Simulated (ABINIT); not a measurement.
```
Zr S
1.0
     5.25000    0.00000    0.00000
     0.00000    5.25000    0.00000
     0.00000    0.00000    5.25000
Zr S
4 4
Direct
  0.00000 0.00000 0.00000
  0.50000 0.50000 0.00000
  0.50000 0.00000 0.50000
  0.00000 0.50000 0.50000
  0.50000 0.00000 0.00000
  0.00000 0.50000 0.00000
  0.00000 0.00000 0.50000
  0.50000 0.50000 0.50000
```

Space group Fm-3m.

These are results of Kohn-Sham DFT of a periodic cell, HSE06, SPMS NC PBE v1.0 in ABINIT 10.8.3, not measurements.

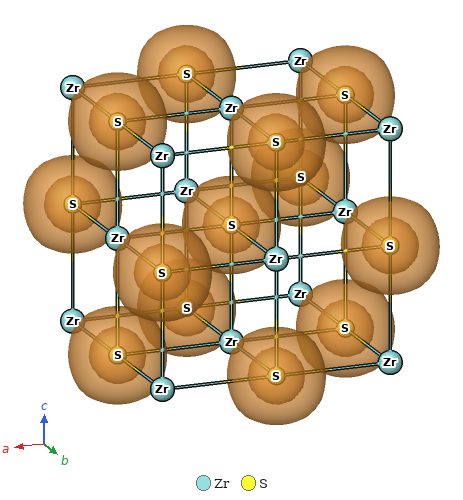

ZrS. Isosurface of the electron localisation function at 0.75 (orange), seen at an oblique angle. Core shells and regions of very low density are left out. Sticks mark near contacts.

Core electrons are replaced by pseudopotentials, and the valence fields are smoothed inside the atomic spheres.

Identify the bonds, lone pairs and shells in this picture.

The surface consists of four regions wrapped around S (the valence shell of each), counted in one cell of 8 atoms. Any copies at cell faces, edges or corners count once. Profiles from the grid: Zr–S (2.62 Å): the ELF peaks at about 0.85 in the valence shell of S, 0.8 Å from its nucleus, and is about 0.25 at the midpoint; no shared electron pair shows on this line.

Run time: the HSE06 single point behind this (2 atoms in its input) took 4 min (wall time) on 4 MPI ranks of Arm Neoverse V1. The command was `mpirun --bind-to none -np 4 abinit run.abi > log 2>&1`. The host was shared with other jobs, which can slow a run.
